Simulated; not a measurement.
# G0W0 on several functionals: HgS (P3_221)

Aim: G0W0 for HgS (P3_221) on several starting functionals, at one mesh, band count and screening cutoff.

Method: G0W0 on several functionals, plane waves, PAW.

In doubt: masses and optical values from hybrid runs of this build are listed as unsure (step 4), which bears on the screening that GW takes from such a start.

## 1. Starting point

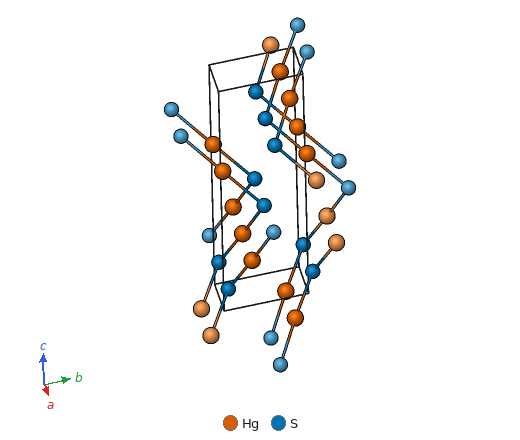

Start, viewed slightly off an axis; mercury orange, sulfur blue. 2×1×1 cells are drawn. Some periodic images of atoms are drawn too.

The cell and positions are those that the Materials Project relaxed with its own functionals (PBE, PBE+U or r2SCAN), kept fixed. Spin-orbit coupling is left out unless a step names it. The default PAW set here is soft_2. Its files were made with PBE.

## 2. G0W0 on LDA

Now the one-shot GW correction: screening in the RPA, then the self-energy of the levels asked for.

This step: G0W0 on LDA, plane waves, PAW.

input.yaml

```yaml
crystal:
  lattice:
    - [4.4307081365, 0.0, 0.0]
    - [-2.2153540683, 3.837105803, 0.0]
    - [0.0, 0.0, 9.745591]
  atoms:
    - { symbol: Hg, position: [0.24155, 0.0, 0.66666667] }
    - { symbol: Hg, position: [0.75845, 0.75845, 0.0] }
    - { symbol: Hg, position: [0.0, 0.24155, 0.33333333] }
    - { symbol: S, position: [0.543488, 0.0, 0.16666667] }
    - { symbol: S, position: [0.456512, 0.456512, 0.5] }
    - { symbol: S, position: [0.0, 0.543488, 0.83333333] }
kpoints:
  mp_grid: { grid: [6, 6, 2] }
hamiltonian:
  xc: lda
scf:
  occupations: { method: fixed }
gw:
  n_empty_bands: 457
  ecut_chi: 114
  qp_bands: [v2, c2]
  qp_kpoints: band_edges
  screening: { model: contour_deformation }
```

On the command line:

```bash
$ dft run input.yaml --threads 3 --pin off --max-ram 64512MiB --backend cuda --events-out ev --progress --plain --runs-dir out --devices 1 --max-vram 24GiB  # rebuilt from the run's record
```

Numbers of over 12 decimals in the logs are rounded to 6 here.

Log:

```text
GPUs: using 1 of 1 available (devices: 1).
Engine: dft, x86_64-unknown-linux-gnu
Pseudopotentials: kind: paw
Pseudopotential: Hg, paw, valence charge 20, recommended cutoff 420 eV (normal), Hg.paw
Pseudopotential: S, paw, valence charge 6, recommended cutoff 420 eV (normal), S.paw
Functional definition: SPW92
  exchange = slater_x
  correlation = pw_c
device memory: the entry about to start is reckoned to put 2.6 GiB on a device that reports 70.5 GiB free (of which the cap on the GPU budget leaves the run 24.0 GiB)
GPU FFT provider: cuFFT
GPU libraries: cuBLAS 13.8.2, cuFFT 12.4.0, cuSOLVER 12.3.4
Crystal: 6 atoms, lattice volume = 165.686 Å³
Basis set: ecut = 420 eV, 3267 PW (Γ)
Bands: 47, of which v1, the nominal top of the filled ones, is band 39 counted from 1 (38 counted from 0)
Symmetry: 6 space group operations
Space group: P3221 (ITA 154), of the structure as read, at distance tolerance 5.5e-5 Å
k-points: 14 of 72 (time reversal used)
Non-local potential: Hg, projectors of the file, l = 0: 3, l = 1: 2, l = 2: 2, l = 3: 1
Non-local potential: S, projectors of the file, l = 0: 2, l = 1: 2, l = 2: 2
PAW form: soft (Blöchl's): semilocal exchange-correlation on the pseudo side does not see the compensation charge
PAW frozen core: Hg, regenerated for the run's functional, and the local potential with it (the file was generated under x = pbe(κ = 0.804, μ = 0.219515), c = pbe(β = 0.066725))
PAW frozen core: S, regenerated for the run's functional, and the local potential with it (the file was generated under x = pbe(κ = 0.804, μ = 0.219515), c = pbe(β = 0.066725))
PAW one-centre angular grid: Hg, 590 points (default); XC on 64 Gauss nodes
PAW one-centre angular grid: S, 110 points (default); XC on 64 Gauss nodes
Initial density: superposition of atomic densities (neutral atoms: chi_scale 0, normalization atom), corrected by the library's trained network
Initial wavefunctions: pseudopotential atomic-orbital guess
GPU buffer pool allocated for 64800 grid points (all kernels)
GPU transforms: local potential and band sums: pruned to the plane-wave sphere, on 30×30×72
Functional: x = slater, c = lda
SCF iter   1: F=—  HF=-43176.386970 eV  |F-HF|=—  |Δ(HF+E_count)|=         —  Δρ=5.48e-3  dr2=5.73e-2  ethr=1.77e-3  ⟨swp⟩=5.0  Hψ=2406  notcnv=0  defer=76
preconditioner: auto → Resta (q_TF=auto, 2.406 Å⁻¹)  ε∞=5.8  [insulator: Δε(μ)=1.519 eV  Ē_g=9.712 eV  n_scr=36 (ndim 8)  ℏωp=21.2 eV  f_vac=0.078  ε∞_Penn≈5.8]
SCF iter   2: F=—  HF=-43176.372657 eV  |F-HF|=—  |Δ(HF+E_count)|=   1.43e-2  Δρ=2.80e-3  dr2=1.43e-2  ethr=7.35e-5  ⟨swp⟩=2.0  Hψ=801  notcnv=0  defer=81
SCF iter   3: F=—  HF=-43176.368383 eV  |F-HF|=—  |Δ(HF+E_count)|=   4.27e-3  Δρ=4.68e-4  dr2=5.17e-4  ethr=1.83e-5  ⟨swp⟩=2.0  Hψ=750  notcnv=0  defer=81
SCF iter   4: F=—  HF=-43176.368378 eV  |F-HF|=—  |Δ(HF+E_count)|=   4.58e-6  Δρ=1.65e-4  dr2=4.69e-5  ethr=6.63e-7  ⟨swp⟩=2.4  Hψ=981  notcnv=0  defer=75
SCF iter   5: F=—  HF=-43176.368387 eV  |F-HF|=—  |Δ(HF+E_count)|=   8.99e-6  Δρ=5.52e-5  dr2=6.72e-6  ethr=6.02e-8  ⟨swp⟩=2.0  Hψ=1041  notcnv=0  defer=48
SCF iter   6: F=—  HF=-43176.368388 eV  |F-HF|=—  |Δ(HF+E_count)|=   1.25e-6  Δρ=1.19e-5  dr2=2.87e-7  ethr=8.61e-9  ⟨swp⟩=2.1  Hψ=943  notcnv=0  defer=49
SCF iter   7: F=-43176.368389 eV  HF=-43176.368389 eV  |F-HF|=3.76e-9  |Δ(HF+E_count)|=   1.58e-7  Δρ=2.35e-6  dr2=1.23e-8  ethr=1.28e-10  ⟨swp⟩=9.4  Hψ=2200  notcnv=0
SCF 1 converged in 7 iterations: F = -43176.368389 eV  dr2 = 1.23e-8
  greatest PAW one-centre occupation: 1.000 electrons in one spin orbital (limit 2), on the Hg atom at site 1 (counted from 0), in its partial waves of l = 0
device memory: the entry about to start is reckoned to put 3.3 GiB (of the 3.3 GiB reckoned in all, the device holds 0.1 GiB already) on a device that reports 70.4 GiB free (of which the cap on the GPU budget leaves the run 24.0 GiB)
NSCF: frozen V_eff on 14 k-points
the band table was solved once the SCF had ended and its energy, with any forces and stress, was formed, with the checks that follow a solve (2513 applications of the Hamiltonian). They found nothing against the state; the energy, forces and stress were not computed again (output.eigenvalues in the input reference)
device memory: the entry about to start is reckoned to put 7.0 GiB on a device that reports 70.5 GiB free (of which the cap on the GPU budget leaves the run 24.0 GiB)
NSCF: frozen V_eff on 14 k-points
G₀W₀ screening: q 1/14
[... further progress lines ...]
SCF converged after 7 iterations
Free energy (F): -43176.368389 eV
Harris-Foulkes:  -43176.368389 eV  (|F-HF|=3.76e-9)
Internal energy: -43176.368389 eV  (E = F + TS)
E sigma→0 (E₀):  -43176.368389 eV
Fermi energy:    6.203872 eV
--- Per-component energies (eV) ---
  E_band       = -1611.345721
  E_kinetic    = 2123.581537
  E_local      = -10665.478640  (includes V_loc(G=0)·N_el)
  E_nonlocal   = 330.085125
  E_hartree    = 4499.987598
  E_xc         = -939.777887
  E_vxc        = -1041.588906  (∫ρ·V_xc dr)
  E_paw        = -30670.974015  (= ΣΔE_a)
  E_vpaw       = -1357.919494  (= ΣTr[D̂ρ^β])
  E_aug_tail   = 0.002527  (compensation charges beyond the density's cutoff)
  E_ewald      = -7855.982503
  E_core_change = 2.187871  (= ΣΔE_core)
  E_smearing   = -0.000000  (= −TS)
  E_closure    = 0.000000  (closes the sum)
  Σ components = -43176.368389   (vs F -43176.368389, Δ=0.00e0)
--- Band table (eV; the first three rows and the last of 14) ---
  k-point 0: bands = [... 35 lower, 4.9715, 6.1044, 6.1924, 6.1924, 7.7583, 9.4585, 9.4585, 10.7072, ... 4 higher]
  k-point 1: bands = [... 35 lower, 5.0382, 6.1407, 6.2039, 6.2039, 8.5291, 8.5291, 9.1848, 10.6178, ... 4 higher]
  k-point 2: bands = [... 35 lower, 5.1228, 5.6892, 5.9350, 6.1332, 8.1058, 9.6228, 9.8453, 10.2934, ... 4 higher]
  k-point 13: bands = [... 35 lower, 4.4451, 4.8577, 4.8577, 5.6609, 9.1336, 9.5031, 9.5031, 10.8978, ... 4 higher]
--- G₀W₀: contour deformation, 7 samples at zero and on the imaginary axis and 1 off it, 72 q-points, 457 empty bands' worth ---
  eigenvalues of the whole cell's RPA ε∞ on this k-mesh (on a slab, of 1 + 4πα/V) = 5.9794, 5.9794, 8.3826; static W/v taken at q = 0 is 0.143761
  bands read: the sum over 496 bands ends inside a degenerate multiplet in 1 slot, whose members it reads at an even weight; the widest, k=13: bands 496 to 497 (counted from 1) at 1/2 each
  gw.qp_kpoints: band_edges: 13 of 14 stored k-points solved, in 1 pass; an edge of the gap read off the rows below is read off those points alone
    valence top: of the k-points left out ik 13 came nearest to being solved in a further pass, in band 39 (counted from 1, as in the quasiparticle table): it holds the edge there only if its correction is more favourable than any solved in that band by at least 0.527 eV; those differ by 0.025 eV
    conduction bottom: of the k-points left out ik 13 came nearest to being solved in a further pass, in band 40 (counted from 1, as in the quasiparticle table): it holds the edge there only if its correction is more favourable than any solved in that band by at least 1.375 eV; those differ by 0.128 eV
    ik  band        ε_KS         Σx   Σc(E_QP)       V_xc       Z   E_QP_lin       E_QP  E_QP is
     0    38      6.1924   -19.7741     2.4120   -16.8916  0.7272     5.7170     5.7219  root
     0    39      6.1924   -19.7741     2.4120   -16.8916  0.7272     5.7170     5.7219  root
     0    40      7.7583   -14.7863    -2.7850   -18.1021  0.7663     8.2924     8.2891  root
     0    41      9.4585    -9.6091    -3.7599   -13.9304  0.7731    10.0258    10.0198  root
     1    38      6.2039   -19.9340     2.4383   -17.0177  0.7274     5.7208     5.7259  root
     1    39      6.2039   -19.9340     2.4383   -17.0177  0.7274     5.7208     5.7259  root
     1    40      8.5291   -13.2905    -3.4059   -17.3136  0.7618     9.1524     9.1463  root
     1    41      8.5291   -13.2905    -3.4059   -17.3136  0.7618     9.1524     9.1463  root
     2    38      5.9350   -19.4278     2.5177   -16.4258  0.7234     5.4451     5.4509  root
     2    39      6.1332   -19.4127     2.4092   -16.5304  0.7261     5.6551     5.6602  root
     2    40      8.1058   -13.2109    -3.1759   -16.9528  0.7660     8.6761     8.6718  root
     2    41      9.6228   -11.5471    -4.0714   -16.3175  0.7513    10.3336    10.3216  root
     3    38      5.9071   -18.9735     2.5333   -15.9559  0.7202     5.4169     5.4228  root
     3    39      6.1299   -19.8521     2.3970   -16.9842  0.7290     5.6540     5.6590  root
     3    40      8.7028   -12.7686    -3.5746   -16.9822  0.7612     9.3488     9.3418  root
     3    41      8.7853   -12.6106    -3.5899   -16.8277  0.7604     9.4195     9.4126  root
     4    38      5.7359   -19.4865     2.5089   -16.4958  0.7238     5.2483     5.2542  root
     4    39      5.9345   -19.2461     2.4221   -16.3437  0.7258     5.4487     5.4542  root
     4    40      8.6961   -11.4648    -3.5877   -15.6829  0.7664     9.3332     9.3265  root
     4    41      9.0949   -11.1736    -3.8117   -15.6206  0.7619     9.7380     9.7302  root
     5    38      5.7090   -18.6563     2.5015   -15.6776  0.7195     5.2258     5.2318  root
     5    39      5.8968   -19.3285     2.4247   -16.4280  0.7259     5.4154     5.4209  root
     5    40      8.5657   -12.0953    -3.5698   -16.3118  0.7671     9.2191     9.2124  root
     5    41      9.0258   -10.5934    -3.7405   -14.9515  0.7665     9.6503     9.6434  root
[...]
11    38      5.4386   -18.7120     2.4738   -15.7613  0.7211     4.9554     4.9618  root
    11    39      5.7611   -19.0933     2.3798   -16.2418  0.7268     5.2839     5.2894  root
    11    40      8.7199   -11.0022    -3.6603   -15.2947  0.7692     9.3585     9.3520  root
    11    41      9.1542   -11.0832    -3.7918   -15.5315  0.7604     9.8190     9.8106  root
    12    38      5.6112   -19.2084     2.3327   -16.4133  0.7277     5.1436     5.1488  root
    12    39      5.6112   -19.2084     2.3327   -16.4133  0.7277     5.1436     5.1488  root
    12    40      8.8684   -10.1415    -3.8506   -14.6508  0.7758     9.5347     9.5271  root
    12    41      9.0275   -10.2651    -3.8803   -14.8143  0.7676     9.7046     9.6963  root
```

It took 24 s on 1 × NVIDIA H100 80GB HBM3 (shared by 3 runs) with 3 threads of AMD EPYC 7R13 (Zen 3), shared host; peak memory 2.1 GiB.

The column dr2 measures how far the density is from self-consistency, as an energy; F and HF (Harris–Foulkes) agree once it is small.

This step gave:

- bands summed: 496
- RPA ε∞ on this mesh (eigenvalues): 5.979, 5.979, 8.383
- plane waves in the screening matrix: 461
- q-points in the mesh: 72
- G0W0 gap on the mesh: 2.563 eV
- k of the valence top: 0, 0, -0.5
- k of the conduction bottom: 0, 0, 0
- starting gap on the mesh: 1.554 eV
- Z at the valence top: 0.7274
- Z at the conduction bottom: 0.7663
- least direct G0W0 gap on the computed points: 2.567 eV

The gap on the mesh goes from 1.55 eV to 2.56 eV, a correction of +1.01 eV. Between the two edge states, bare exchange in place of the xc potential would open the gap by 6.23 eV, and correlation takes back 5.22 eV.

## 3. G0W0 on PBE

One-shot GW remembers its start. Another functional's orbitals and levels show by how much.

This step: G0W0 on PBE, plane waves, PAW.

input.yaml: that of step 2 with these lines changed.

```diff
@@ -15,3 +15,3 @@
 hamiltonian:
-  xc: lda
+  xc: pbe
 scf:
```

Log:

```text
GPUs: using 1 of 1 available (devices: 1).
[...]
GPU FFT provider: cuFFT
GPU libraries: cuBLAS 13.8.2, cuFFT 12.4.0, cuSOLVER 12.3.4
Crystal: 6 atoms, lattice volume = 165.686 Å³
Basis set: ecut = 420 eV, 3267 PW (Γ)
Bands: 47, of which v1, the nominal top of the filled ones, is band 39 counted from 1 (38 counted from 0)
[... 1 set-up line as in the run before ...]
[...]
k-points: 14 of 72 (time reversal used)
[...]
GPU buffer pool allocated for 64800 grid points (all kernels)
[...]
SCF iter   1: F=—  HF=-44147.460538 eV  |F-HF|=—  |Δ(HF+E_count)|=         —  Δρ=1.25e-3  dr2=2.07e-3  ethr=1.77e-3  ⟨swp⟩=5.0  Hψ=2412  notcnv=0  defer=76
[...]
SCF iter   6: F=-44147.461770 eV  HF=-44147.461770 eV  |F-HF|=2.42e-8  |Δ(HF+E_count)|=   3.34e-7  Δρ=3.52e-6  dr2=2.54e-8  ethr=1.28e-10  ⟨swp⟩=10.1  Hψ=2487  notcnv=0
SCF 1 converged in 6 iterations: F = -44147.461770 eV  dr2 = 2.54e-8
[...]
NSCF: frozen V_eff on 14 k-points
[...]
G₀W₀ screening: q 1/14
[... further progress lines ...]
SCF converged after 6 iterations
Free energy (F): -44147.461770 eV
[...]
Internal energy: -44147.461770 eV  (E = F + TS)
E sigma→0 (E₀):  -44147.461770 eV
Fermi energy:    6.485242 eV
[...]
--- Band table (eV; the first three rows and the last of 14) ---
  k-point 0: bands = [... 35 lower, 5.2782, 6.3829, 6.4735, 6.4735, 8.1823, 9.9375, 9.9375, 11.1694, ... 4 higher]
  k-point 1: bands = [... 35 lower, 5.3499, 6.4197, 6.4852, 6.4852, 8.9604, 8.9604, 9.7233, 11.0331, ... 4 higher]
  k-point 2: bands = [... 35 lower, 5.4353, 5.9977, 6.2245, 6.4198, 8.5454, 10.0499, 10.2839, 10.7930, ... 4 higher]
  k-point 13: bands = [... 35 lower, 4.7753, 5.1984, 5.1984, 5.9864, 9.5588, 9.9224, 9.9224, 11.3951, ... 4 higher]
[...]
0    38      6.4735   -19.8649     2.4954   -16.7529  0.7313     5.8486     5.8570  root
     0    39      6.4735   -19.8649     2.4954   -16.7529  0.7313     5.8486     5.8570  root
     0    40      8.1823   -14.5419    -2.7803   -17.6580  0.7712     8.5192     8.5180  root
     0    41      9.9375    -9.7560    -3.6990   -13.7636  0.7750    10.2478    10.2461  root
     1    38      6.4852   -20.0208     2.5186   -16.8784  0.7315     5.8529     5.8615  root
     1    39      6.4852   -20.0208     2.5186   -16.8784  0.7315     5.8529     5.8615  root
     1    40      8.9604   -13.1450    -3.3560   -16.9192  0.7664     9.3811     9.3786  root
     1    41      8.9604   -13.1450    -3.3560   -16.9192  0.7664     9.3811     9.3786  root
[...]
13    38      5.1984   -18.0885     2.8295   -14.5832  0.7108     4.5047     4.5227  root
    13    39      5.9864   -18.9958     2.3780   -15.9498  0.7347     5.3076     5.3185  root
    13    40      9.5588   -10.7720    -3.6976   -14.9242  0.7658    10.0169    10.0134  root
    13    41      9.9224   -11.8559    -3.9441   -16.3139  0.7545    10.4418    10.4362  root
```

Wall time 36 s (1 × NVIDIA H100 80GB HBM3 (shared by 3 runs) with 3 threads); peak memory 2.1 GiB.

Numbers from this step:

```
bands summed                                 : 496
RPA ε∞ on this mesh (eigenvalues)            : 5.538, 5.538, 7.731
plane waves in the screening matrix          : 461
q-points in the mesh                         : 72
G0W0 gap on the mesh                         : 2.657 eV
k of the valence top                         : 0, 0, -0.5
k of the conduction bottom                   : 0, 0, 0
starting gap on the mesh                     : 1.697 eV
Z at the valence top                         : 0.7315
Z at the conduction bottom                   : 0.7712
least direct G0W0 gap on the computed points : 2.661 eV
```

Against the run with 6×6×2 mesh, 457 empty bands, screening to 114 eV on LDA, the gap moves by +0.09 eV, while the start moved by +0.14 eV.

## 4. G0W0 on HSE06

This step: G0W0 on HSE06, plane waves, PAW.

input.yaml: that of step 3 with these lines changed.

```diff
@@ -15,3 +15,3 @@
 hamiltonian:
-  xc: pbe
+  xc: hse06
 scf:
```

Log:

```text
GPUs: using 1 of 1 available (devices: 1).
[...]
davidson cushion auto → on  (no smearing: the cushion is to keep the highest requested band from converging to the state above it; pin scf.eigensolver.cushion to override)
[...]
GPU FFT provider: cuFFT
GPU libraries: cuBLAS 13.8.2, cuFFT 12.4.0, cuSOLVER 12.3.4
Crystal: 6 atoms, lattice volume = 165.686 Å³
Basis set: ecut = 420 eV, 3267 PW (Γ)
[...]
1    40      9.3149   -12.4417    -3.3108   -16.0695  0.8001     9.6330     9.6320  root
     1    41      9.3149   -12.4417    -3.3108   -16.0695  0.8001     9.6330     9.6320  root
[...]
13    38      4.4249   -18.1054     2.5073   -15.3443  0.7528     4.1699     4.1712  root
    13    39      5.3130   -19.1078     2.1171   -16.7251  0.7711     5.0463     5.0474  root
    13    40      9.9793   -10.0605    -3.5685   -13.9328  0.8005    10.2841    10.2831  root
    13    41     10.4250   -11.2779    -3.8125   -15.4342  0.7914    10.7704    10.7689  root
[key lines of the parts left out:]
Free energy (F): -44159.024342 eV
Fermi energy:    5.790851 eV
```

The job ended after 1.8 min (1 × NVIDIA H100 80GB HBM3 (shared by 3 runs) with 3 threads; peak memory 2.5 GiB; 2.4 min of CPU time).

This step gave:

* bands summed: 496
* RPA ε∞ on this mesh (eigenvalues): 4.423, 4.423, 5.776
* plane waves in the screening matrix: 461
* G0W0 gap on the mesh: 3.156 eV
* k of the valence top: 0, 0, -0.5
* k of the conduction bottom: 0, 0, 0
* starting gap on the mesh: 2.626 eV
* least direct G0W0 gap on the computed points: 3.161 eV

Against the run with 6×6×2 mesh, 457 empty bands, screening to 114 eV on PBE, the gap moves by +0.50 eV, while the start moved by +0.93 eV.

## 5. Side by side

All on the 6×6×2 mesh with 457 empty bands and screening to 114 eV. Times are wall times on 1 × NVIDIA H100 80GB HBM3 (shared by 3 runs) with 3 threads of AMD EPYC 7R13 (Zen 3), shared host, good to a factor of about two.

```tsv
start	starting gap (eV)	shift (eV)	G0W0 gap (eV)	RPA ε∞ (harmonic mean)	Z (valence, conduction)	time
LDA	1.55	+1.01	2.56	6.61	0.73, 0.77	24 s
PBE	1.70	+0.96	2.66	6.12	0.73, 0.77	36 s
HSE06	2.63	+0.53	3.16	4.80	0.77, 0.81	1.8 min
```

The parts of the quasiparticle energy at the two band edges (eV; QP = start + Σx + Σc − Vxc):

```tsv
run	edge	start	Σx	Σc	Vxc	Z	QP
LDA	valence top	6.20	-19.93	2.44	-17.02	0.73	5.73
LDA	conduction bottom	7.76	-14.79	-2.79	-18.10	0.77	8.29
PBE	valence top	6.49	-20.02	2.52	-16.88	0.73	5.86
PBE	conduction bottom	8.18	-14.54	-2.78	-17.66	0.77	8.52
HSE06	valence top	5.79	-19.96	2.24	-17.51	0.77	5.58
HSE06	conduction bottom	8.42	-13.53	-2.91	-16.76	0.81	8.74
```

For a hybrid start, Vxc holds its share of exact exchange.

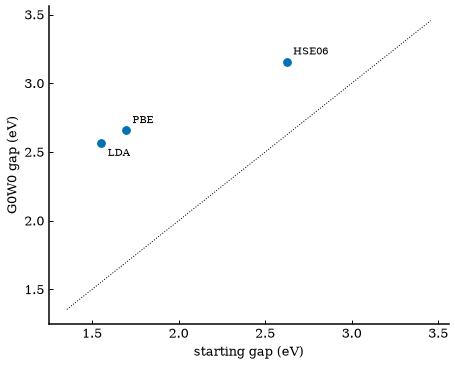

G0W0 gap against starting gap; on the dotted line the correction would vanish.

## 6. Summary of results

- G0W0@LDA: 2.56 eV (start 1.55 eV)
- G0W0@PBE: 2.66 eV (start 1.70 eV)
- G0W0@HSE06: 3.16 eV (start 2.63 eV)
- known limits: not at the basis limit; no spin-orbit coupling

**Reading.** The starting gaps span 1.07 eV and the G0W0 gaps 0.59 eV. Between LDA and HSE06, 0.59 eV of the 1.07 eV survives, 55 %. HSE06 screens less than LDA (ε∞ 4.80 against 6.61). Of the 0.59 eV by which its G0W0 gap is higher, the correlation part gives +0.07 eV, and exchange with the one-particle terms, which follow the orbitals, +0.52 eV. The smallest correction, +0.53 eV, is on HSE06, the start nearest to reproducing itself. Bands and cutoff are finite, so the gap is not at the basis limit. The miss can reach some tenths of an eV and take either sign; the mesh is an error of its own. The many-body steps are scalar-relativistic: spin-orbit coupling is not in them.

[Paths, hosts, dates, memory and timing lines, banners, echoed tables and standing remarks are left out of the program output.]

[Logs are printed without paths, hosts, clocks, repeated set-up lines and the standing remarks that a program may print on its own settings, such as how far it seeks lower states.]

[Runs of the session that timed out or met a known fault of the program may be left out.]

[Cells called generated may have been cut or substituted from an entry of the Crystallography Open Database or the Materials Project.]

[Hosts, paths, dates, database ids (printed as entryN), source tags and the programs' standing remarks are cut or masked in the printed files.]
